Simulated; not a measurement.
# Direct or indirect: NaScSe2 (R-3m)

```
Se Sc Na
1.0
     1.95955    1.13135    6.90267
    -1.95955    1.13135    6.90267
     0.00000   -2.26269    6.90267
Se Sc Na
2 1 1
Direct
  0.76042 0.76042 0.76042
  0.23958 0.23958 0.23958
  0.50000 0.50000 0.50000
  0.00000 0.00000 0.00000
```

Method: PBE, independent particles, without spin-orbit coupling, line width 0.15 eV (Gaussian). The band structure gives a fundamental gap of 1.27 eV. The spectrum of vertical transitions near the edge:

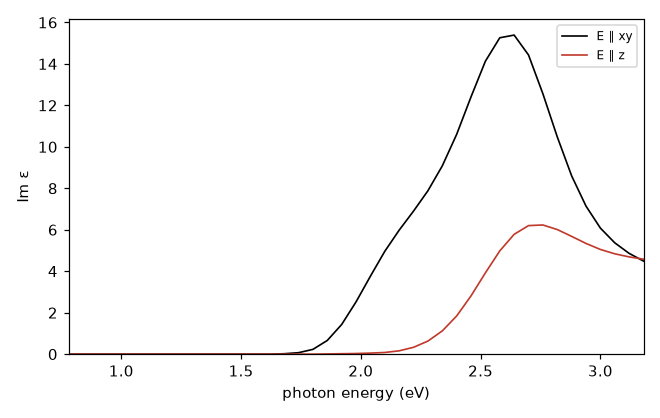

**Question.** Is the gap direct or indirect, and about where do vertical transitions set in?

**Answer.** Indirect, by the band path, whose least direct gap is 1.93 eV. The curves fit this: they stay near zero above 1.27 eV and rise only from about 1.9 eV, though a forbidden direct transition would look alike. Lines are broadened by 0.15 eV, which spreads the edge, and phonons, which would give weak absorption from the fundamental gap up, are left out.

Measured cost of the runs behind these results (PBE, NaScSe2, 4 atoms, k-mesh 7×7×7, cutoff 420 eV), all on 4 threads of AMD EPYC 9R45 (Zen 5), shared host:

| run | dense mesh | wall time |
| --- | --- | --- |
| SCF and bands | – | 1.7 s |
| SCF and optical response | 10×10×10 | 21 s |

[Logs are printed without paths, hosts, clocks, repeated set-up lines and the standing remarks that a program may print on its own settings, such as how far it seeks lower states.]
